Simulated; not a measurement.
## Geometry relaxation of H2

- system: H2
- method: RKS PBE0-D4/def2-TZVP

Figures and captions count atoms from 1; the log counts them from 0 in places.

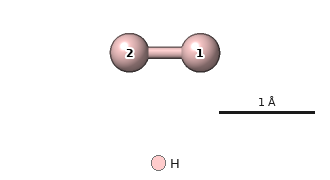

Fig. 1: The starting structure (ball-and-stick view, seen at a tilt; atoms are numbered from 1 in the order of the input). Bond lengths as drawn: H–H 0.75 Å.

## Key numbers

```csv
quantity,value
outcome,converged
total energy,−31.7903 eV
mean-field energy,−31.7887 eV
dispersion energy,−0.0016 eV
SCF solution under orbital rotations,stable
largest force (length of the vector),0.005 eV/Å
dipole moment,0.00 D
hardware,"4 threads of AMD EPYC, 23 GiB of memory available, shared host"
peak memory,0.42 GiB
```

## Notes

The input already met the tolerances, so nothing moved. 

## Input file
```yaml
crystal:
  periodic: [false, false, false]
  atoms:
    - {symbol: H, position_ang: [2.599729, -0.805704, -0.380321]}
    - {symbol: H, position_ang: [2.748767, -0.255165, 0.100936]}
basis:
  gaussian: {orbitals: def2-TZVP}
hamiltonian: {xc: pbe0, dispersion: d4}
relax: {f_tol: 0.005, max_steps: 200}
```

Command:
```bash
dft run in.yaml --threads 4 --pin off --events-out ev --progress --plain --max-ram 9574MiB
```

## Output
```
Functional definition: PBE0
  name "PBE0"
  cite "Adamo & Barone, J. Chem. Phys. 110, 6158 (1999) doi:10.1063/1.478522"
  cite "Perdew, Burke & Ernzerhof, Phys. Rev. Lett. 77, 3865 (1996) doi:10.1103/PhysRevLett.77.3865"
  parent pbe
  parameter a = 0.25
  parameter kappa = 0.804
  parameter beta = 0.06672455060314922
  exchange = (1 - a)*pbe_x(kappa = kappa, mu = beta*pi^2/3) + a*exact_x
  correlation = pbe_c(beta = beta)
88 factors; their error is unknown
mean field evaluation 1: about -31.7043 eV, gradient 5.1e0 eV
mean field evaluation 2: about -31.7889 eV, gradient 7.4e-1 eV
mean field evaluation 4: about -31.7886 eV, gradient 6.0e-2 eV
mean field evaluation 8: about -31.7887 eV, gradient 1.8e-5 eV
mean field -31.78865230 eV, -1.1682114250 hartree, gradient 1.8e-5 eV, S^2 0.000000; 0 other end points of the search recorded, 0 dependent functions left out
the calculation of the forces begins
reference -31.78866817 eV, -1.1682120080 hartree; 1, 1 occupied and 11, 11 virtual orbitals, 88 factors
relax step   1: F+E_penalty+E_count = -31.79025889 eV  Δ(F+E_penalty+E_count) = +0.000e0 eV  max|allowed force component| = 3.992e-3 eV/Å  Δτ_max = 0.0000 Å  (15 SCF iters, accepted)
Total energy: -31.79027476 eV, -1.1682710491 hartree
Atom 0 at     2.599729    -0.805704    -0.380321 Å, force     0.001081     0.003992     0.003489 eV/Å
Atom 1 at     2.748767    -0.255165     0.100936 Å, force    -0.001081    -0.003992    -0.003489 eV/Å
Dipole moment:     0.000000     0.000000     0.000000 e Å
```

The PBE0-D4/def2-TZVP relaxation behind this (2 atoms in its input) took 0.05 s on 4 threads of AMD EPYC 9B45. The machine was shared, so the time is rough. The program was a development build.
